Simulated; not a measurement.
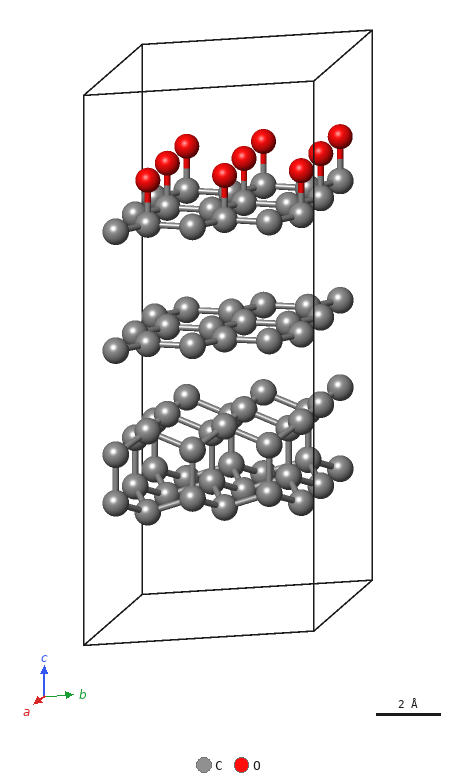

**Figure 1.** The structure as given in the input (ball-and-stick view of the 3 × 3 repeat of the cell, with the vacuum cut short, seen slightly off an axis). An atom can appear more than once, as a periodic image.

# Geometry relaxation, with input and output: C8O (part 1 of 5)

C8O (slab, 9 atoms in the cell), computed with DFT PBEsol, scalar-relativistic, plane waves, PAW, spin-polarised.

The structure derives from an entry of the Crystallography Open Database. The input holds or restrains some coordinates. Forces given for the steps count only the free coordinates. It belongs to a series of runs on one base structure; here: O put at a top C site. Figures and captions count atoms from 1; the log counts them from 0 in places.

## Log
```
Engine: dft, x86_64-unknown-linux-gnu
Pseudopotentials: kind: paw
Pseudopotential: C, paw, valence charge 4, recommended cutoff 420 eV (normal), C.paw
Pseudopotential: O, paw, valence charge 6, recommended cutoff 420 eV (normal), O.paw
Functional definition: PBEsol
  exchange = pbesol_x
  correlation = pbesol_c
Crystal: 9 atoms, lattice volume = 139.319 Å³
Basis set: ecut = 420 eV, 2697 PW (Γ), exchange–correlation on 36×36×360 points (8 copies of the dense FFT grid, shifted against one another)
Bands: 29, of which v1, the nominal top of the filled ones, is band 19 counted from 1 (18 counted from 0)
Symmetry: 6 space group operations
k-points: 19 of 144 (time reversal used)
Non-local potential: C, projectors of the file, l = 0: 2, l = 1: 2, l = 2: 1
Non-local potential: O, projectors of the file, l = 0: 2, l = 1: 2, l = 2: 1
PAW form: soft (Blöchl's): semilocal exchange-correlation on the pseudo side does not see the compensation charge
PAW frozen core: C, regenerated for the run's functional, and the local potential with it (the file was generated under x = pbe(κ = 0.804, μ = 0.2195149727645171), c = pbe(β = 0.06672455060314922))
PAW frozen core: O, regenerated for the run's functional, and the local potential with it (the file was generated under x = pbe(κ = 0.804, μ = 0.2195149727645171), c = pbe(β = 0.06672455060314922))
PAW one-centre angular grid: C, 110 points (default); XC on 64 Gauss nodes
PAW one-centre angular grid: O, 110 points (default); XC on 64 Gauss nodes
Starting moments: Σ|m| = 2 μB on 1 of 9 sites
Initial wavefunctions: pseudopotential atomic-orbital guess
Functional: x = pbesol(κ = 0.804, μ = 0.12345679012345678), c = pbesol(β = 0.046)
SCF iter   1: F=—  HF=-2526.924419 eV  |F-HF|=—  |Δ(HF+E_count)|=         —  Δρ=5.15e-2 (↑5.15e-2 ↓4.85e-2)  dr2=2.71e1  dr2_m=9.63e-1  M=0.719 μB ∫|m|=0.993 μB  β_m=0.30  ethr=3.10e-3  p=-0.000 e·Å  D=-1.89e-6 V/Å  ΔV_dip=0.00 eV  dr2_dipole=1.15e1  V_vac-E_F(+/−)=7.86/7.86 eV  ⟨swp⟩=8.4  Hψ=6322  notcnv=0  defer=21
efield: sawtooth ramp at fractional position 0.0168 (placed from the atoms, in the widest stretch of the axis that holds none; the zero of the levels goes with the place), width 0.0400; the density the first Hamiltonian is built on has a dipole p = -0.000 e·Å; the dipole correction subtracts the counter field D = -1.89e-6 V/Å, which shifts the + side's vacuum level by +0.00 eV against the − side's; the planar-averaged density in the ramp window peaks in size at 3.0e-6 e/Å³
preconditioner: auto → Resta (q_TF=auto, 2.197 Å⁻¹)  ε∞=2.5  [insulator: Δε(μ)=0.092 eV  Ē_g=15.717 eV  σ=0.050 eV  W_gap=0.81  n_scr=18 (ndim 8)  ℏωp=19.4 eV  f_vac=0.468  D(μ)=0.95/eV (n_scr^D=8)  ε∞_Penn≈2.5  vacuum switching on, ρ_ref=1.8e-2 e/Å³]
spin=Collinear: Resta preconditioning applied to the charge; magnetization (m = ρ↑ − ρ↓) channel mixes plain (no charge-response kernel on spin).
SCF iter   2: F=—  HF=-2572.946858 eV  |F-HF|=—  |Δ(HF+E_count)|=    4.60e1  Δρ=1.38e-1 (↑1.02e-1 ↓1.38e-1)  dr2=3.23e3  dr2_m=2.09e0  M=0.253 μB ∫|m|=0.340 μB  β_m=0.30  ethr=3.10e-3  p=0.556 e·Å  D=7.22e-1 V/Å  ΔV_dip=-18.61 eV  dr2_dipole=2.51e3  V_vac-E_F(+/−)=-2.96/15.64 eV  ⟨swp⟩=15.6  Hψ=6756  notcnv=0  defer=137  κ⁻¹=1.0e0(r=1)
preconditioner: auto → LDOS  [metal: Δε(μ)=0.044 eV  Ē_g=14.497 eV  σ=0.050 eV  W_gap=0.46  n_scr=18 (ndim 8)  ℏωp=18.8 eV  f_vac=0.472  D(μ)=2.42/eV (n_scr^D=14)]
spin=Collinear: LDOS preconditioning applied to the charge; magnetization (m = ρ↑ − ρ↓) channel mixes plain (no charge-response kernel on spin).
SCF iter   3: F=—  HF=-2525.748252 eV  |F-HF|=—  |Δ(HF+E_count)|=    4.72e1  Δρ=4.56e-2 (↑2.95e-2 ↓4.56e-2)  dr2=6.54e0  dr2_m=6.19e-1  M=0.179 μB ∫|m|=0.370 μB  β_m=0.30  ethr=3.10e-3  p=-0.030 e·Å  D=-3.93e-2 V/Å  ΔV_dip=1.01 eV  dr2_dipole=1.74e0  V_vac-E_F(+/−)=8.83/7.82 eV  ⟨swp⟩=5.7  Hψ=3749  notcnv=0  defer=154  κ⁻¹=1.3e-4(r=2)
SCF iter   4: F=—  HF=-2525.282407 eV  |F-HF|=—  |Δ(HF+E_count)|=   4.66e-1  Δρ=3.45e-2 (↑2.27e-2 ↓3.45e-2)  dr2=5.49e0  dr2_m=3.55e-1  M=0.164 μB ∫|m|=0.311 μB  β_m=0.30  ethr=3.10e-3  p=-0.018 e·Å  D=-2.35e-2 V/Å  ΔV_dip=0.61 eV  dr2_dipole=2.66e0  V_vac-E_F(+/−)=8.27/7.66 eV  ⟨swp⟩=3.0  Hψ=1725  notcnv=0  defer=168  κ⁻¹=3.8e-5(r=3)
SCF iter   5: F=—  HF=-2524.871213 eV  |F-HF|=—  |Δ(HF+E_count)|=   4.11e-1  Δρ=1.80e-2 (↑1.80e-2 ↓1.11e-2)  dr2=3.12e0  dr2_m=4.80e-2  M=0.419 μB ∫|m|=0.516 μB  β_m=0.30  ethr=3.10e-3  p=0.016 e·Å  D=2.12e-2 V/Å  ΔV_dip=-0.55 eV  dr2_dipole=1.32e0  V_vac-E_F(+/−)=6.16/6.70 eV  ⟨swp⟩=4.0  Hψ=2363  notcnv=0  defer=168  κ⁻¹=2.7e-6(r=4)
SCF iter   6: F=—  HF=-2524.741476 eV  |F-HF|=—  |Δ(HF+E_count)|=   1.30e-1  Δρ=1.49e-2 (↑7.30e-3 ↓1.49e-2)  dr2=6.79e-1  dr2_m=1.27e-1  M=0.189 μB ∫|m|=0.311 μB  β_m=0.30  ethr=3.10e-3  p=-0.027 e·Å  D=-3.51e-2 V/Å  ΔV_dip=0.90 eV  dr2_dipole=2.16e-1  V_vac-E_F(+/−)=7.27/6.36 eV  ⟨swp⟩=2.7  Hψ=1693  notcnv=0  defer=171  κ⁻¹=9.2e-7(r=5)
SCF iter   7: F=—  HF=-2524.760557 eV  |F-HF|=—  |Δ(HF+E_count)|=   1.91e-2  Δρ=1.38e-2 (↑5.98e-3 ↓1.38e-2)  dr2=7.36e-1  dr2_m=9.58e-2  M=0.137 μB ∫|m|=0.258 μB  β_m=0.43  ethr=1.79e-3  p=-0.028 e·Å  D=-3.64e-2 V/Å  ΔV_dip=0.94 eV  dr2_dipole=3.24e-1  V_vac-E_F(+/−)=7.27/6.33 eV  ⟨swp⟩=1.2  Hψ=1232  notcnv=0  defer=172
Mixer restart at iter 7: flushing history
spin-set hold released at iteration 7 (site moments contracting): the magnetisation degrees of freedom join the quasi-Newton model from the next iteration; the mixer history was flushed
SCF iter   8: F=—  HF=-2524.758421 eV  |F-HF|=—  |Δ(HF+E_count)|=   2.14e-3  Δρ=9.58e-3 (↑4.57e-3 ↓9.58e-3)  dr2=3.39e-1  dr2_m=4.92e-2  M=0.101 μB ∫|m|=0.229 μB  β_m=0.61  ethr=1.79e-3  p=-0.030 e·Å  D=-3.92e-2 V/Å  ΔV_dip=1.01 eV  dr2_dipole=2.13e-1  V_vac-E_F(+/−)=7.25/6.23 eV  ⟨swp⟩=1.1  Hψ=995  notcnv=0  defer=173
density mixer auto → msr1: a metal under ldos (density of states about μ 0.96 of a free-electron gas's, 18 screened modes)
SCF iter   9: F=—  HF=-2524.775271 eV  |F-HF|=—  |Δ(HF+E_count)|=   1.68e-2  Δρ=4.39e-3 (↑2.91e-3 ↓4.39e-3)  dr2=3.83e-1  dr2_m=1.76e-3  M=0.071 μB ∫|m|=0.198 μB  β_m=0.57  ethr=8.93e-4  p=-0.035 e·Å  D=-4.59e-2 V/Å  ΔV_dip=1.18 eV  dr2_dipole=4.46e-4  V_vac-E_F(+/−)=7.08/5.90 eV  ⟨swp⟩=3.2  Hψ=1700  notcnv=0  defer=167
SCF iter  10: F=—  HF=-2524.772930 eV  |F-HF|=—  |Δ(HF+E_count)|=   2.34e-3  Δρ=2.92e-3 (↑2.92e-3 ↓1.35e-3)  dr2=1.16e-1  dr2_m=2.41e-3  M=0.046 μB ∫|m|=0.224 μB  β_m=0.53  ethr=8.93e-4  p=-0.034 e·Å  D=-4.44e-2 V/Å  ΔV_dip=1.14 eV  dr2_dipole=5.75e-2  V_vac-E_F(+/−)=7.08/5.94 eV  ⟨swp⟩=1.6  Hψ=1136  notcnv=0  defer=164
SCF iter  11: F=—  HF=-2524.773643 eV  |F-HF|=—  |Δ(HF+E_count)|=   7.14e-4  Δρ=2.69e-3 (↑2.69e-3 ↓1.29e-3)  dr2=2.90e-2  dr2_m=4.85e-3  M=0.033 μB ∫|m|=0.292 μB  β_m=0.73  ethr=3.06e-4  p=-0.036 e·Å  D=-4.73e-2 V/Å  ΔV_dip=1.22 eV  dr2_dipole=1.17e-2  V_vac-E_F(+/−)=7.09/5.88 eV  ⟨swp⟩=2.2  Hψ=1210  notcnv=0  defer=175
SCF iter  12: F=—  HF=-2524.792284 eV  |F-HF|=—  |Δ(HF+E_count)|=   1.86e-2  Δρ=3.70e-3 (↑3.70e-3 ↓3.54e-3)  dr2=1.97e-2  dr2_m=1.62e-2  M=0.024 μB ∫|m|=0.530 μB  β_m=0.29  ethr=7.62e-5  p=-0.040 e·Å  D=-5.21e-2 V/Å  ΔV_dip=1.34 eV  dr2_dipole=1.33e-2  V_vac-E_F(+/−)=7.12/5.77 eV  ⟨swp⟩=2.7  Hψ=1675  notcnv=0  defer=179
SCF iter  13: F=-2524.785844 eV  HF=-2524.830153 eV  |F-HF|=4.43e-2  |Δ(HF+E_count)|=   3.79e-2  Δρ=4.34e-3 (↑4.28e-3 ↓4.34e-3)  dr2=4.07e-2  dr2_m=2.28e-2  M=0.014 μB ∫|m|=0.781 μB  β_m=0.44  ethr=5.19e-5  p=-0.041 e·Å  D=-5.35e-2 V/Å  ΔV_dip=1.38 eV  dr2_dipole=2.75e-2  V_vac-E_F(+/−)=7.09/5.71 eV  ⟨swp⟩=2.2  Hψ=1798  notcnv=0  defer=177
SCF iter  14: F=-2524.855766 eV  HF=-2524.900697 eV  |F-HF|=4.49e-2  |Δ(HF+E_count)|=   7.05e-2  Δρ=3.02e-3 (↑3.02e-3 ↓2.98e-3)  dr2=3.45e-2  dr2_m=9.72e-3  M=-0.011 μB ∫|m|=1.124 μB  β_m=0.81  ethr=5.19e-5  p=-0.045 e·Å  D=-5.85e-2 V/Å  ΔV_dip=1.51 eV  dr2_dipole=2.20e-2  V_vac-E_F(+/−)=7.09/5.58 eV  ⟨swp⟩=3.7  Hψ=2373  notcnv=0  defer=160
SCF iter  15: F=-2524.877244 eV  HF=-2524.921739 eV  |F-HF|=4.45e-2  |Δ(HF+E_count)|=   2.10e-2  Δρ=1.02e-3 (↑1.02e-3 ↓9.59e-4)  dr2=3.17e-2  dr2_m=6.36e-4  M=-0.023 μB ∫|m|=1.317 μB  β_m=0.63  ethr=5.19e-5  p=-0.053 e·Å  D=-6.93e-2 V/Å  ΔV_dip=1.78 eV  dr2_dipole=1.40e-2  V_vac-E_F(+/−)=7.11/5.33 eV  ⟨swp⟩=3.3  Hψ=2151  notcnv=0  defer=158
SCF iter  16: F=-2524.875170 eV  HF=-2524.911102 eV  |F-HF|=3.59e-2  |Δ(HF+E_count)|=   1.06e-2  Δρ=2.03e-3 (↑2.03e-3 ↓1.73e-3)  dr2=2.36e-2  dr2_m=4.11e-3  M=-0.012 μB ∫|m|=1.212 μB  β_m=0.69  ethr=5.19e-5  p=-0.050 e·Å  D=-6.54e-2 V/Å  ΔV_dip=1.68 eV  dr2_dipole=1.72e-2  V_vac-E_F(+/−)=7.10/5.42 eV  ⟨swp⟩=2.6  Hψ=1834  notcnv=0  defer=155
SCF iter  17: F=-2524.884148 eV  HF=-2524.903848 eV  |F-HF|=1.97e-2  |Δ(HF+E_count)|=   7.25e-3  Δρ=2.58e-3 (↑2.58e-3 ↓2.01e-3)  dr2=1.59e-2  dr2_m=6.51e-3  M=0.000 μB ∫|m|=1.171 μB  β_m=0.13  ethr=5.19e-5  p=-0.051 e·Å  D=-6.63e-2 V/Å  ΔV_dip=1.71 eV  dr2_dipole=1.13e-2  V_vac-E_F(+/−)=7.11/5.40 eV  ⟨swp⟩=1.9  Hψ=1167  notcnv=0  defer=153
SCF iter  18: F=-2524.893264 eV  HF=-2524.912965 eV  |F-HF|=1.97e-2  |Δ(HF+E_count)|=   9.12e-3  Δρ=1.72e-3 (↑1.72e-3 ↓1.54e-3)  dr2=1.39e-2  dr2_m=3.10e-3  M=-0.015 μB ∫|m|=1.242 μB  β_m=0.21  ethr=4.19e-5  p=-0.052 e·Å  D=-6.78e-2 V/Å  ΔV_dip=1.75 eV  dr2_dipole=9.59e-3  V_vac-E_F(+/−)=7.12/5.37 eV  ⟨swp⟩=2.3  Hψ=1322  notcnv=0  defer=153
SCF iter  19: F=-2524.911557 eV  HF=-2524.918037 eV  |F-HF|=6.48e-3  |Δ(HF+E_count)|=   5.07e-3  Δρ=1.18e-3 (↑8.86e-4 ↓1.18e-3)  dr2=5.76e-3  dr2_m=8.70e-4  M=-0.021 μB ∫|m|=1.425 μB  β_m=0.68  ethr=3.65e-5  p=-0.061 e·Å  D=-7.90e-2 V/Å  ΔV_dip=2.04 eV  dr2_dipole=1.98e-3  V_vac-E_F(+/−)=7.16/5.12 eV  ⟨swp⟩=3.2  Hψ=1998  notcnv=0  defer=154
SCF iter  20: F=-2521.158585 eV  HF=-2524.951608 eV  |F-HF|=3.79e0  |Δ(HF+E_count)|=   3.36e-2  Δρ=7.84e-3 (↑7.84e-3 ↓3.44e-3)  dr2=2.21e0  dr2_m=9.90e-3  M=0.089 μB ∫|m|=1.306 μB  β_m=0.68  ethr=1.52e-5  p=-0.079 e·Å  D=-1.03e-1 V/Å  ΔV_dip=2.65 eV  dr2_dipole=1.64e0  V_vac-E_F(+/−)=7.24/4.59 eV  ⟨swp⟩=3.8  Hψ=2379  notcnv=0  defer=162  recentre
SCF iter  21: F=-2524.914476 eV  HF=-2524.918992 eV  |F-HF|=4.52e-3  |Δ(HF+E_count)|=   3.26e-2  Δρ=3.88e-4 (↑3.88e-4 ↓3.44e-4)  dr2=2.81e-3  dr2_m=8.01e-5  M=-0.016 μB ∫|m|=1.350 μB  β_m=0.66  ethr=1.52e-5  p=-0.057 e·Å  D=-7.47e-2 V/Å  ΔV_dip=1.92 eV  dr2_dipole=1.90e-3  V_vac-E_F(+/−)=7.11/5.19 eV  ⟨swp⟩=3.8  Hψ=2158  notcnv=0  defer=164
SCF iter  22: F=-2524.912712 eV  HF=-2524.919183 eV  |F-HF|=6.47e-3  |Δ(HF+E_count)|=   1.90e-4  Δρ=3.47e-4 (↑3.47e-4 ↓2.34e-4)  dr2=4.05e-3  dr2_m=1.70e-5  M=-0.017 μB ∫|m|=1.361 μB  β_m=0.46  ethr=7.40e-6  p=-0.057 e·Å  D=-7.41e-2 V/Å  ΔV_dip=1.91 eV  dr2_dipole=2.57e-3  V_vac-E_F(+/−)=7.11/5.20 eV  ⟨swp⟩=1.9  Hψ=1505  notcnv=0  defer=140
SCF iter  23: F=-2524.916339 eV  HF=-2524.919067 eV  |F-HF|=2.73e-3  |Δ(HF+E_count)|=   1.15e-4  Δρ=1.72e-4 (↑1.63e-4 ↓1.72e-4)  dr2=1.67e-3  dr2_m=8.89e-6  M=-0.020 μB ∫|m|=1.367 μB  β_m=0.34  ethr=7.40e-6  p=-0.058 e·Å  D=-7.52e-2 V/Å  ΔV_dip=1.94 eV  dr2_dipole=1.08e-3  V_vac-E_F(+/−)=7.11/5.17 eV  ⟨swp⟩=1.6  Hψ=1004  notcnv=0  defer=140
SCF iter  24: F=-2524.916291 eV  HF=-2524.919008 eV  |F-HF|=2.72e-3  |Δ(HF+E_count)|=   5.89e-5  Δρ=1.64e-4 (↑1.64e-4 ↓1.49e-4)  dr2=1.55e-3  dr2_m=7.58e-6  M=-0.020 μB ∫|m|=1.367 μB  β_m=0.31  ethr=4.40e-6  p=-0.058 e·Å  D=-7.53e-2 V/Å  ΔV_dip=1.94 eV  dr2_dipole=1.20e-3  V_vac-E_F(+/−)=7.11/5.17 eV  ⟨swp⟩=1.2  Hψ=971  notcnv=0  defer=140
SCF iter  25: F=-2524.917259 eV  HF=-2524.918836 eV  |F-HF|=1.58e-3  |Δ(HF+E_count)|=   1.72e-4  Δρ=1.42e-4 (↑1.42e-4 ↓1.18e-4)  dr2=9.04e-4  dr2_m=7.39e-6  M=-0.021 μB ∫|m|=1.366 μB  β_m=0.27  ethr=4.07e-6  p=-0.059 e·Å  D=-7.71e-2 V/Å  ΔV_dip=1.99 eV  dr2_dipole=6.98e-4  V_vac-E_F(+/−)=7.11/5.12 eV  ⟨swp⟩=1.4  Hψ=1008  notcnv=0  defer=140
SCF iter  26: F=-2524.918001 eV  HF=-2524.918667 eV  |F-HF|=6.65e-4  |Δ(HF+E_count)|=   1.69e-4  Δρ=1.09e-4 (↑1.09e-4 ↓9.73e-5)  dr2=3.90e-4  dr2_m=4.10e-6  M=-0.023 μB ∫|m|=1.369 μB  β_m=0.55  ethr=2.38e-6  p=-0.061 e·Å  D=-7.98e-2 V/Å  ΔV_dip=2.05 eV  dr2_dipole=2.97e-4  V_vac-E_F(+/−)=7.11/5.05 eV  ⟨swp⟩=1.3  Hψ=1013  notcnv=0  defer=140
SCF iter  27: F=-2524.918040 eV  HF=-2524.918643 eV  |F-HF|=6.03e-4  |Δ(HF+E_count)|=   2.40e-5  Δρ=1.38e-4 (↑1.30e-4 ↓1.38e-4)  dr2=5.56e-4  dr2_m=7.53e-6  M=-0.029 μB ∫|m|=1.370 μB  β_m=0.39  ethr=1.03e-6  p=-0.063 e·Å  D=-8.20e-2 V/Å  ΔV_dip=2.11 eV  dr2_dipole=7.42e-5  V_vac-E_F(+/−)=7.11/5.00 eV  ⟨swp⟩=2.2  Hψ=1047  notcnv=0  defer=142
SCF iter  28: F=-2524.918500 eV  HF=-2524.918622 eV  |F-HF|=1.23e-4  |Δ(HF+E_count)|=   2.05e-5  Δρ=5.85e-5 (↑3.40e-5 ↓5.85e-5)  dr2=7.25e-5  dr2_m=1.53e-6  M=-0.026 μB ∫|m|=1.372 μB  β_m=0.45  ethr=1.03e-6  p=-0.063 e·Å  D=-8.13e-2 V/Å  ΔV_dip=2.09 eV  dr2_dipole=5.33e-5  V_vac-E_F(+/−)=7.11/5.01 eV  ⟨swp⟩=1.1  Hψ=980  notcnv=0  defer=140
SCF iter  29: F=-2524.918334 eV  HF=-2524.918628 eV  |F-HF|=2.94e-4  |Δ(HF+E_count)|=   5.63e-6  Δρ=8.78e-5 (↑8.78e-5 ↓7.82e-5)  dr2=2.14e-4  dr2_m=3.99e-6  M=-0.030 μB ∫|m|=1.373 μB  β_m=0.59  ethr=1.91e-7  p=-0.063 e·Å  D=-8.22e-2 V/Å  ΔV_dip=2.12 eV  dr2_dipole=8.79e-5  V_vac-E_F(+/−)=7.11/4.99 eV  ⟨swp⟩=1.9  Hψ=1215  notcnv=0  defer=140  recentre
SCF iter  30: F=-2524.918602 eV  HF=-2524.918620 eV  |F-HF|=1.83e-5  |Δ(HF+E_count)|=   7.66e-6  Δρ=3.81e-5 (↑2.44e-5 ↓3.81e-5)  dr2=1.17e-5  dr2_m=1.07e-6  M=-0.028 μB ∫|m|=1.374 μB  β_m=0.58  ethr=5.92e-8  p=-0.063 e·Å  D=-8.16e-2 V/Å  ΔV_dip=2.10 eV  dr2_dipole=7.54e-6  V_vac-E_F(+/−)=7.11/5.00 eV  ⟨swp⟩=26.1  Hψ=13228  notcnv=0
SCF iter  31: F=-2524.910118 eV  HF=-2524.918768 eV  |F-HF|=8.65e-3  |Δ(HF+E_count)|=   1.48e-4  Δρ=3.54e-4 (↑3.21e-4 ↓3.54e-4)  dr2=5.83e-3  dr2_m=3.19e-5  M=-0.041 μB ∫|m|=1.375 μB  β_m=0.58  ethr=3.08e-8  p=-0.064 e·Å  D=-8.33e-2 V/Å  ΔV_dip=2.15 eV  dr2_dipole=2.94e-3  V_vac-E_F(+/−)=7.12/4.97 eV  ⟨swp⟩=18.3  Hψ=10769  notcnv=0  recentre
SCF iter  32: F=-2524.918529 eV  HF=-2524.918627 eV  |F-HF|=9.81e-5  |Δ(HF+E_count)|=   1.41e-4  Δρ=5.90e-5 (↑1.71e-5 ↓5.90e-5)  dr2=6.31e-5  dr2_m=9.78e-7  M=-0.030 μB ∫|m|=1.378 μB  β_m=0.58  ethr=3.08e-8  p=-0.063 e·Å  D=-8.13e-2 V/Å  ΔV_dip=2.10 eV  dr2_dipole=3.77e-5  V_vac-E_F(+/−)=7.11/5.01 eV  ⟨swp⟩=2.2  Hψ=1840  notcnv=0  defer=3  recentre
SCF iter  33: F=-2524.918587 eV  HF=-2524.918625 eV  |F-HF|=3.85e-5  |Δ(HF+E_count)|=   1.49e-6  Δρ=3.80e-5 (↑2.66e-5 ↓3.80e-5)  dr2=3.00e-5  dr2_m=5.04e-7  M=-0.031 μB ∫|m|=1.380 μB  β_m=0.48  ethr=3.08e-8  p=-0.063 e·Å  D=-8.16e-2 V/Å  ΔV_dip=2.10 eV  dr2_dipole=1.00e-5  V_vac-E_F(+/−)=7.11/5.00 eV  ⟨swp⟩=2.1  Hψ=1474  notcnv=0  defer=3
SCF iter  34: F=-2524.918537 eV  HF=-2524.918627 eV  |F-HF|=9.06e-5  |Δ(HF+E_count)|=   2.24e-6  Δρ=3.77e-5 (↑2.78e-5 ↓3.77e-5)  dr2=5.26e-5  dr2_m=5.57e-7  M=-0.032 μB ∫|m|=1.381 μB  β_m=0.48  ethr=3.08e-8  p=-0.063 e·Å  D=-8.13e-2 V/Å  ΔV_dip=2.09 eV  dr2_dipole=3.93e-5  V_vac-E_F(+/−)=7.11/5.01 eV  ⟨swp⟩=17.5  Hψ=9990  notcnv=0  recentre
SCF iter  35: F=-2524.918612 eV  HF=-2524.918624 eV  |F-HF|=1.20e-5  |Δ(HF+E_count)|=   3.07e-6  Δρ=2.44e-5 (↑2.02e-5 ↓2.44e-5)  dr2=1.14e-5  dr2_m=1.74e-7  M=-0.032 μB ∫|m|=1.380 μB  ethr=3.08e-8  p=-0.063 e·Å  D=-8.18e-2 V/Å  ΔV_dip=2.11 eV  dr2_dipole=1.36e-6  V_vac-E_F(+/−)=7.11/5.00 eV  ⟨swp⟩=13.8  Hψ=9575  notcnv=0
at 2 of the mixer's solves, the last at iteration 13, it left a direction of its history that read negative out of its fit and stepped the other way along it
SCF 1 converged in 35 iterations: F = -2524.918612 eV  dr2 = 1.14e-5
```

The PBEsol relaxation behind this (9 atoms in its input) took 2.9 min of wall time on 2 threads of Intel Xeon 6975P-C (Granite Rapids), with a peak memory of 0.52 GiB. Command: `dft run input.yaml --threads 2 --pin off --max-ram 5120MiB --backend cpu --events-out ev --progress --plain --runs-dir out`. The host was shared with other jobs. The program was a development build.
